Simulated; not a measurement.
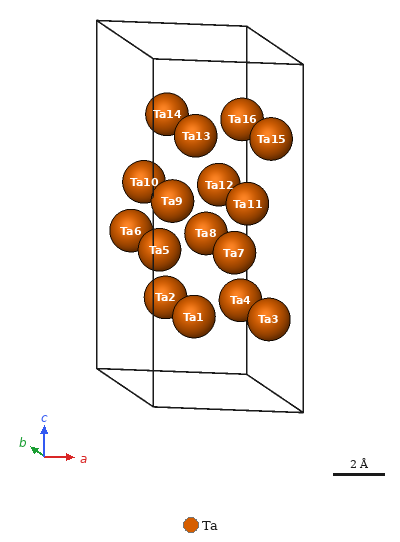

*The structure as given in the input (spheres-only view of the cell of the calculation, with the vacuum cut short, seen slightly off an axis; atoms are numbered from 1 in the order of the input). An atom can appear more than once, as a periodic image.*

# Single-point calculation of Ta

Ta (slab, 16 atoms in the cell), computed with DFT PBE+D3(BJ), scalar-relativistic, plane waves, PAW, no spin polarisation.

The structure derives from an entry of the Crystallography Open Database. It belongs to a series of runs on one base structure; here: the slab alone at its places under the adsorbate. Figures and captions count atoms from 1; the log counts them from 0 in places.

### Input
```yaml
crystal:
  lattice:
    - [5.96798124, 0.0, 0.0]
    - [-2.98399062, 5.16842336, 0.0]
    - [0.0, 0.0, 28.0392544623]
  atoms:
    - { symbol: Ta, position: [0.333333335, 0.166666665, 0.3209785771] }
    - { symbol: Ta, position: [0.333333335, 0.666666665, 0.3209785771] }
    - { symbol: Ta, position: [0.833333335, 0.166666665, 0.3209785771] }
    - { symbol: Ta, position: [0.833333335, 0.666666665, 0.3209785771] }
    - { symbol: Ta, position: [0.166666665, 0.333333335, 0.4078716918] }
    - { symbol: Ta, position: [0.166666665, 0.833333335, 0.4078716918] }
    - { symbol: Ta, position: [0.666666665, 0.333333335, 0.4078716918] }
    - { symbol: Ta, position: [0.666666665, 0.833333335, 0.4078716918] }
    - { symbol: Ta, position: [0.1571000776, 0.0795132304, 0.4933072292] }
    - { symbol: Ta, position: [0.1568765015, 0.5807836473, 0.4932934988] }
    - { symbol: Ta, position: [0.6565967755, 0.0790189556, 0.4936294479] }
    - { symbol: Ta, position: [0.6559404116, 0.5805639446, 0.4932988724] }
    - { symbol: Ta, position: [0.4067553505, 0.3305987899, 0.5767185952] }
    - { symbol: Ta, position: [0.4044806007, 0.8292842444, 0.5801120942] }
    - { symbol: Ta, position: [0.9095791038, 0.3298204424, 0.576321964] }
    - { symbol: Ta, position: [0.906701086, 0.8326816344, 0.5766305557] }
basis:
  ecutwfc: 600.0
  fft_grid_basis: typed
kpoints:
  mp_grid: { grid: [6, 6, 1] }
hamiltonian:
  xc: pbe
  dispersion: d3bj
  pseudopotentials: { kind: paw }
scf:
  occupations: { method: gaussian, width: 0.1 }
output:
  forces: true
  eigenvalues: true
  write_density: true
  volumetric_format: npy
efield:
  axis: 3
  dipole_correction: true
  ramp_width: 0.04
```

Run on 4 threads of Arm Neoverse V1, 24 GiB of memory available, shared host.

Launch command:
```bash
dft run input.yaml --threads 4 --pin off --max-ram 8847MiB --backend cpu --events-out ev --progress --plain --runs-dir out
```

### Log
```
Engine: dft, aarch64-unknown-linux-gnu
Pseudopotentials: kind: paw
Pseudopotential: Ta, paw, valence charge 13, recommended cutoff 420 eV (normal), Ta.paw
Functional definition: PBE
  parameter kappa = 0.804
  parameter beta = 0.06672455060314922
  exchange = pbe_x(kappa = kappa, mu = beta*pi^2/3)
  correlation = pbe_c(beta = beta)
Crystal: 16 atoms, lattice volume = 864.872 Å³
Basis set: ecut = 600 eV, 28835 PW (Γ), exchange–correlation on 96×96×450 points (8 copies of the dense FFT grid, shifted against one another)
Bands: 125, of which v1, the nominal top of the filled ones, is band 104 counted from 1 (103 counted from 0)
Symmetry: 1 space group operations
Space group: P1 (ITA 1), of the structure as read, at distance tolerance 9.5e-5 Å
k-points: 20 of 36 (time reversal used)
Non-local potential: Ta, projectors of the file, l = 0: 3, l = 1: 2, l = 2: 2, l = 3: 1
PAW form: soft (Blöchl's): semilocal exchange-correlation on the pseudo side does not see the compensation charge
PAW one-centre angular grid: Ta, 590 points (default); XC on 64 Gauss nodes
Initial density: superposition of atomic densities (neutral atoms: chi_scale 0, normalization atom), corrected by the library's trained network
Initial wavefunctions: pseudopotential atomic-orbital guess
Functional: x = pbe(κ = 0.804, μ = 0.2195149727645171), c = pbe(β = 0.06672455060314922)
SCF iter   1: F=—  HF=-158911.893886 eV  |F-HF|=—  |Δ(HF+E_count)|=         —  Δρ=4.73e-3  dr2=2.31e0  ethr=1.77e-3  p=0.009 e·Å  D=1.89e-3 V/Å  ΔV_dip=-0.05 eV  dr2_dipole=1.96e-1  V_vac-E_F(+/−)=4.95/5.01 eV  ⟨swp⟩=9.7  Hψ=12466  notcnv=0
efield: sawtooth ramp at fractional position 0.9305 (placed from the atoms, in the widest stretch of the axis that holds none; the zero of the levels goes with the place), width 0.0400; the density the first Hamiltonian is built on has a dipole p = 0.009 e·Å; the dipole correction subtracts the counter field D = 1.89e-3 V/Å, which shifts the + side's vacuum level by -0.05 eV against the − side's; the planar-averaged density in the ramp window peaks in size at 1.1e-6 e/Å³
preconditioner: auto → LDOS  [metal: Δε(μ)=0.007 eV  Ē_g=3.390 eV  σ=0.100 eV  W_gap=0.04  n_scr=126 (ndim 8)  ℏωp=11.3 eV  f_vac=0.586  D(μ)=26.61/eV (n_scr^D=188)  β→1.0]
SCF iter   2: F=—  HF=-158911.822547 eV  |F-HF|=—  |Δ(HF+E_count)|=   7.13e-2  Δρ=1.74e-3  dr2=7.83e-2  ethr=1.11e-3  p=0.016 e·Å  D=3.44e-3 V/Å  ΔV_dip=-0.10 eV  dr2_dipole=1.12e-2  V_vac-E_F(+/−)=4.74/4.84 eV  ⟨swp⟩=1.8  Hψ=2917  notcnv=0  defer=68
SCF iter   3: F=—  HF=-158911.822512 eV  |F-HF|=—  |Δ(HF+E_count)|=   3.48e-5  Δρ=4.86e-4  dr2=1.43e-2  ethr=3.76e-5  p=0.007 e·Å  D=1.38e-3 V/Å  ΔV_dip=-0.04 eV  dr2_dipole=2.30e-3  V_vac-E_F(+/−)=4.76/4.80 eV  ⟨swp⟩=2.1  Hψ=3312  notcnv=0  defer=99
SCF iter   4: F=—  HF=-158911.822465 eV  |F-HF|=—  |Δ(HF+E_count)|=   4.72e-5  Δρ=1.59e-4  dr2=1.25e-3  ethr=6.85e-6  p=0.004 e·Å  D=7.45e-4 V/Å  ΔV_dip=-0.02 eV  dr2_dipole=9.37e-5  V_vac-E_F(+/−)=4.76/4.78 eV  ⟨swp⟩=2.0  Hψ=3019  notcnv=0  defer=99
SCF iter   5: F=—  HF=-158911.822512 eV  |F-HF|=—  |Δ(HF+E_count)|=   4.71e-5  Δρ=6.07e-5  dr2=1.29e-4  ethr=6.01e-7  p=0.002 e·Å  D=4.78e-4 V/Å  ΔV_dip=-0.01 eV  dr2_dipole=5.44e-6  V_vac-E_F(+/−)=4.75/4.77 eV  ⟨swp⟩=2.0  Hψ=3118  notcnv=0  defer=99
SCF iter   6: F=—  HF=-158911.822513 eV  |F-HF|=—  |Δ(HF+E_count)|=   1.59e-6  Δρ=1.69e-5  dr2=1.02e-5  ethr=6.20e-8  p=0.001 e·Å  D=2.70e-4 V/Å  ΔV_dip=-0.01 eV  dr2_dipole=1.19e-6  V_vac-E_F(+/−)=4.75/4.76 eV  ⟨swp⟩=2.2  Hψ=3185  notcnv=0  defer=99
SCF iter   7: F=—  HF=-158911.822716 eV  |F-HF|=—  |Δ(HF+E_count)|=   2.03e-4  Δρ=5.47e-6  dr2=1.19e-6  ethr=4.89e-9  p=0.001 e·Å  D=1.87e-4 V/Å  ΔV_dip=-0.01 eV  dr2_dipole=2.38e-8  V_vac-E_F(+/−)=4.75/4.76 eV  ⟨swp⟩=2.4  Hψ=3373  notcnv=0  defer=56
SCF iter   8: F=—  HF=-158911.822716 eV  |F-HF|=—  |Δ(HF+E_count)|=   2.25e-7  Δρ=2.29e-6  dr2=2.05e-7  ethr=5.73e-10  p=0.001 e·Å  D=1.44e-4 V/Å  ΔV_dip=-0.00 eV  dr2_dipole=2.77e-9  V_vac-E_F(+/−)=4.75/4.76 eV  ⟨swp⟩=2.6  Hψ=3412  notcnv=0  defer=52
SCF iter   9: F=-158911.822716 eV  HF=-158911.822716 eV  |F-HF|=1.22e-8  |Δ(HF+E_count)|=   8.11e-8  Δρ=8.18e-7  dr2=1.21e-8  ethr=4.81e-11  p=0.001 e·Å  D=1.34e-4 V/Å  ΔV_dip=-0.00 eV  dr2_dipole=4.42e-10  V_vac-E_F(+/−)=4.75/4.75 eV  ⟨swp⟩=16.2  Hψ=12143  notcnv=0
SCF 1 converged in 9 iterations: F = -158911.822716 eV  dr2 = 1.21e-8
  greatest PAW one-centre occupation: 0.999 electrons in one spin orbital (limit 2), on the Ta atom at site 14 (counted from 0), in its partial waves of l = 0
```

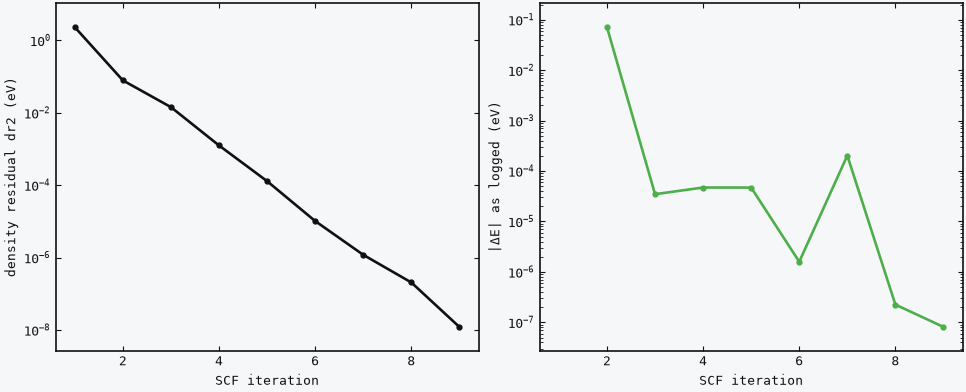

*Convergence of the self-consistent field: density residual dr2 and size of the energy change against the SCF iteration.*

The residual falls at every step.

```
SCF converged after 9 iterations
Free energy (F): -158911.822716 eV
Harris-Foulkes:  -158911.822716 eV  (|F-HF|=1.22e-8)
Internal energy: -158911.692315 eV  (E = F + TS)
E sigma→0 (E₀):  -158911.757516 eV
Entropy (-TS):   -0.130401 eV (-8.150 meV/atom)
Fermi energy:    3.289189 eV
Dipole field:    D = 0.000147 V/Å  (p = 0.000703 e·Å, saw-weighted, corrected)
Work function:   Φ+ = 4.7507 eV   Φ− = 4.7548 eV
Levels:          The Fermi level and band energies are counted from a zero that moves with the ramp; work functions are not
--- Per-component energies (eV) ---
  E_band       = -4917.576889
  E_kinetic    = 5819.976224
  E_local      = -271045.881640  (includes V_loc(G=0)·N_el)
  E_nonlocal   = 233.260828
  E_hartree    = 132556.765506
  E_xc         = -3476.518596
  E_vxc        = -3239.472454  (∫ρ·V_xc dr)
  E_paw        = -134340.566461  (= ΣΔE_a)
  E_vpaw       = -1798.969289  (= ΣTr[D̂ρ^β])
  E_aug_tail   = 0.000343  (compensation charges beyond the density's cutoff)
  E_efield     = 0.000000  (sawtooth field / dipole correction)
  E_vefield    = 0.000537  (∫n·V_field dr)
  E_ewald      = 111348.735694
  E_disp       = -7.464213  (pairwise vdW)
  E_smearing   = -0.130401  (= −TS)
  E_closure    = -0.000000  (closes the sum)
  Σ components = -158911.822716   (vs F -158911.822716, Δ=0.00e0)
--- Forces (eV/Å), atoms counted from 1 ---
  atom   1  Ta    -0.09333539     0.01060678     0.03984610
  atom   2  Ta    -0.07868372     0.02292825     0.00856541
  atom   3  Ta    -0.07607640     0.00050980     0.02416905
  atom   4  Ta    -0.09093139     0.02111197     0.02358434
  atom   5  Ta     0.06966551    -0.01557789    -0.04982194
  atom   6  Ta     0.08863893    -0.02809267    -0.03973587
  atom   7  Ta     0.10176321    -0.01752329    -0.00746950
  atom   8  Ta     0.06074309     0.00693277     0.00868010
  atom   9  Ta    -0.04085832     0.05230057    -0.03124141
  atom  10  Ta     0.06059452     0.08703718     0.17669849
  atom  11  Ta    -0.06166399    -0.06126483     0.10259161
  atom  12  Ta     0.06801871    -0.04194856    -0.01760940
  atom  13  Ta     0.01778223    -0.00661126     0.11943211
  atom  14  Ta     0.06303423     0.04171443    -0.68942556
  atom  15  Ta    -0.09127297    -0.00927309     0.19230267
  atom  16  Ta     0.00258177    -0.06285076     0.13938711
  max |Σ_I F_I| component: 4.67e-5 eV/Å
--- Band table (eV; the first three rows and the last of 20) ---
  k-point 0: bands = ["-64.5022", "-64.4445", "-64.4431", "-64.4409", "-64.3651", "-64.2828", "-64.2493", "-64.2324", "-64.2198", "-64.1749", "-64.1712", "-64.1699", "-64.0172", "-63.9729", "-63.9598", "-63.9539", "-31.3628", "-31.3575", "-31.3536", "-31.3351", "-31.2979", "-31.2771", "-31.2679", "-31.2352", "-31.2041", "-31.1709", "-31.1604", "-31.1558", "-31.1117", "-31.0356", "-30.9943", "-30.9408", "-30.9284", "-30.9067", "-30.8081", "-30.7899", "-30.7560", "-30.7506", "-30.7505", "-30.7440", "-30.6647", "-30.6484", "-30.6111", "-30.5659", "-30.5658", "-30.5556", "-30.5512", "-30.5496", "-30.5440", "-30.5368", "-30.5000", "-30.4617", "-30.3869", "-30.3643", "-30.3528", "-30.3276", "-30.3067", "-30.2949", "-30.2836", "-30.2590", "-30.2341", "-30.2255", "-30.1395", "-30.1116", "-4.3630", "-3.2324", "-1.9877", "-1.3451", "-1.0357", "-0.8861", "-0.8716", "-0.8488", "-0.8280", "-0.6517", "-0.2751", "-0.2125", "-0.1884", "-0.1322", "-0.1174", "-0.0350", "0.3193", "0.3984", "0.6991", "0.7192", "1.2021", "1.4320", "1.5196", "1.6668", "2.1943", "2.2792", "2.5267", "2.5623", "2.6177", "2.6363", "2.9985", "3.2180", "3.2659", "3.4099", "3.4736", "3.5503", "3.7041", "3.8662", "3.9287", "3.9569", "4.0214", "4.0357", "4.1356", "4.1680", "4.2151", "4.3899", "4.4756", "4.5604", "4.5844", "4.7233", "4.8102", "4.8512", "4.9237", "4.9527", "4.9759", "5.0715", "5.1367", "5.7008", "5.7422", "5.7707", "6.1922"]
  k-point 1: bands = ["-64.4982", "-64.4471", "-64.4440", "-64.4412", "-64.3636", "-64.2812", "-64.2518", "-64.2284", "-64.2204", "-64.1757", "-64.1736", "-64.1708", "-64.0139", "-63.9750", "-63.9598", "-63.9550", "-31.3355", "-31.3304", "-31.3166", "-31.3071", "-31.2602", "-31.2525", "-31.2396", "-31.2117", "-31.1731", "-31.1484", "-31.1409", "-31.1190", "-31.0935", "-31.0394", "-30.9711", "-30.9506", "-30.9287", "-30.9051", "-30.8250", "-30.7964", "-30.7793", "-30.7666", "-30.7613", "-30.7427", "-30.6830", "-30.6612", "-30.6049", "-30.6024", "-30.5856", "-30.5815", "-30.5761", "-30.5747", "-30.5411", "-30.5378", "-30.5028", "-30.4919", "-30.4372", "-30.3844", "-30.3763", "-30.3329", "-30.3242", "-30.3106", "-30.2826", "-30.2461", "-30.2237", "-30.2142", "-30.1579", "-30.1534", "-4.1206", "-2.9982", "-1.7382", "-1.0804", "-0.9665", "-0.8728", "-0.8594", "-0.7186", "-0.6962", "-0.4876", "-0.2624", "-0.1227", "-0.0124", "0.1014", "0.1208", "0.2035", "0.4627", "0.5904", "0.8182", "0.8414", "1.2671", "1.5237", "1.6120", "1.7628", "2.2122", "2.3180", "2.4313", "2.5058", "2.5694", "2.6160", "2.9370", "2.9917", "3.0764", "3.1908", "3.2167", "3.4708", "3.4955", "3.6457", "3.7169", "3.7333", "3.7890", "3.8869", "3.9360", "4.1018", "4.1130", "4.2574", "4.2747", "4.3454", "4.4543", "4.5438", "4.5875", "4.6413", "4.6889", "4.8056", "4.9037", "4.9697", "5.0358", "5.2304", "5.9483", "5.9718", "6.1795"]
  k-point 2: bands = ["-64.4875", "-64.4578", "-64.4441", "-64.4414", "-64.3605", "-64.2763", "-64.2587", "-64.2221", "-64.2167", "-64.1863", "-64.1735", "-64.1715", "-64.0053", "-63.9818", "-63.9596", "-63.9571", "-31.2689", "-31.2654", "-31.2633", "-31.1969", "-31.1933", "-31.1800", "-31.1712", "-31.1561", "-31.1312", "-31.0967", "-31.0734", "-31.0493", "-31.0455", "-31.0399", "-30.9484", "-30.9387", "-30.9170", "-30.8946", "-30.8499", "-30.8361", "-30.8338", "-30.8075", "-30.7816", "-30.7530", "-30.7311", "-30.7082", "-30.6908", "-30.6621", "-30.6467", "-30.6219", "-30.6123", "-30.5992", "-30.5668", "-30.5577", "-30.5405", "-30.5157", "-30.4612", "-30.4297", "-30.4168", "-30.3872", "-30.3718", "-30.3063", "-30.2752", "-30.2441", "-30.2273", "-30.2158", "-30.2091", "-30.1820", "-3.4410", "-2.3644", "-1.5220", "-1.0733", "-1.0245", "-0.4574", "-0.3571", "-0.3233", "-0.2960", "-0.1716", "-0.0783", "0.2067", "0.3461", "0.4526", "0.6946", "0.8314", "0.9037", "1.0927", "1.1561", "1.2010", "1.4570", "1.7519", "1.8672", "1.9592", "1.9834", "2.0540", "2.2321", "2.3502", "2.3627", "2.4260", "2.5808", "2.7295", "2.7907", "2.7955", "2.8354", "2.9947", "3.0818", "3.1321", "3.1931", "3.2398", "3.3227", "3.3556", "3.4269", "3.4821", "3.5151", "3.6228", "3.6762", "3.8967", "4.0429", "4.2276", "4.5153", "4.6393", "4.7606", "4.8377", "4.8699", "5.0175", "5.2733", "5.4721", "5.5655", "5.7958", "5.9029"]
  k-point 19: bands = ["-64.4728", "-64.4725", "-64.4431", "-64.4423", "-64.3585", "-64.2838", "-64.2493", "-64.2259", "-64.2024", "-64.2005", "-64.1736", "-64.1717", "-63.9984", "-63.9794", "-63.9718", "-63.9542", "-31.2219", "-31.2206", "-31.2120", "-31.2089", "-31.1780", "-31.1671", "-31.1345", "-31.1320", "-31.1208", "-31.1200", "-31.0782", "-31.0766", "-30.9725", "-30.9696", "-30.9605", "-30.9580", "-30.8508", "-30.8494", "-30.8089", "-30.8015", "-30.7863", "-30.7748", "-30.7672", "-30.7624", "-30.7288", "-30.7163", "-30.7146", "-30.7112", "-30.6879", "-30.6758", "-30.6566", "-30.6564", "-30.5682", "-30.5545", "-30.5450", "-30.5259", "-30.4908", "-30.4823", "-30.4360", "-30.4237", "-30.4143", "-30.4090", "-30.2719", "-30.2595", "-30.2395", "-30.2293", "-30.1963", "-30.1891", "-2.4951", "-2.4830", "-1.5841", "-1.5714", "-0.3919", "-0.3762", "-0.1145", "-0.1123", "0.1572", "0.1581", "0.2212", "0.2316", "0.3950", "0.4075", "1.1974", "1.2365", "1.4105", "1.4264", "1.4342", "1.4423", "1.5714", "1.5850", "1.8128", "1.8270", "1.9510", "1.9659", "2.1274", "2.1304", "2.2004", "2.2098", "2.2587", "2.2741", "2.5019", "2.5262", "2.8144", "2.8732", "2.8948", "2.8983", "2.9460", "2.9792", "3.1070", "3.1395", "3.3287", "3.3371", "3.3745", "3.4407", "3.8144", "3.8554", "4.1200", "4.1625", "4.6729", "4.7109", "4.7502", "4.7776", "4.9121", "4.9176", "5.0366", "5.0463", "5.6599", "5.6659", "5.7648"]
```

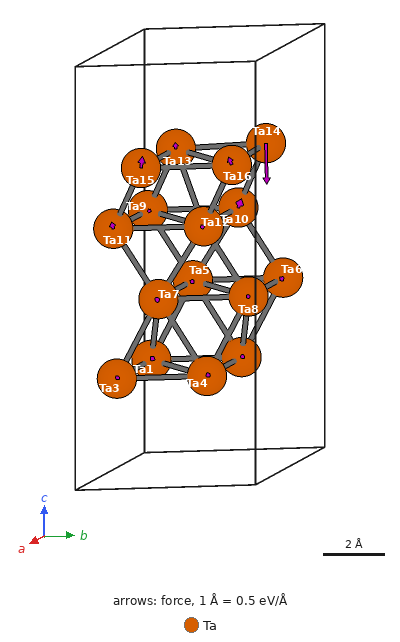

*Forces on the atoms as pink arrows (ball-and-stick view of the cell of the calculation, with the vacuum cut short, seen slightly off an axis; atoms are numbered from 1 in the order of the input).*

The largest act on Ta14 (0.69 eV/Å); Ta15 (0.21 eV/Å). The geometry is not a stationary point of this energy.

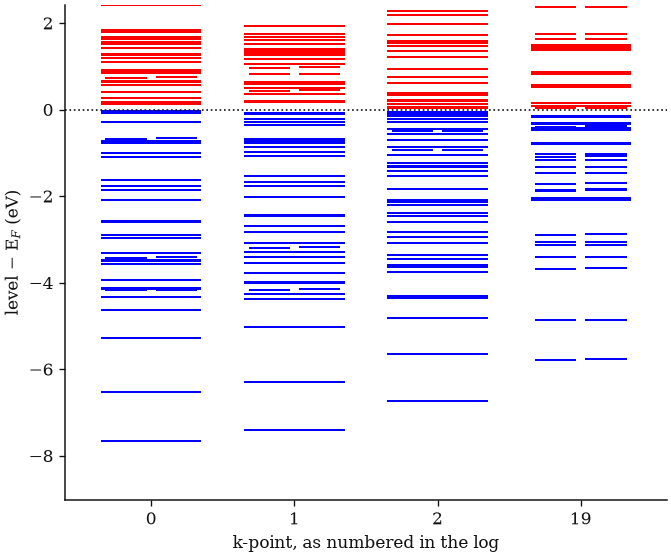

*Kohn–Sham levels near the Fermi level (dotted) at the few k-points that the log prints; levels within 0.02 eV of each other stand side by side.*

The system is metallic on the full mesh.

### Key numbers

```tsv
quantity	value
outcome	converged
electrons treated	208
free energy	−158911.8227 eV
work function, top face	4.75 eV
work function, bottom face	4.75 eV
Fermi energy	3.289 eV
gap on the k-point mesh	none (metallic)
work function (upper face)	4.75 eV
largest force (length of the vector)	0.694 eV/Å
wall time	1.8 min (CPU time 7 min)
peak memory	4.6 GiB
```

### Notes

Spin–orbit coupling is left out, which matters for Ta.
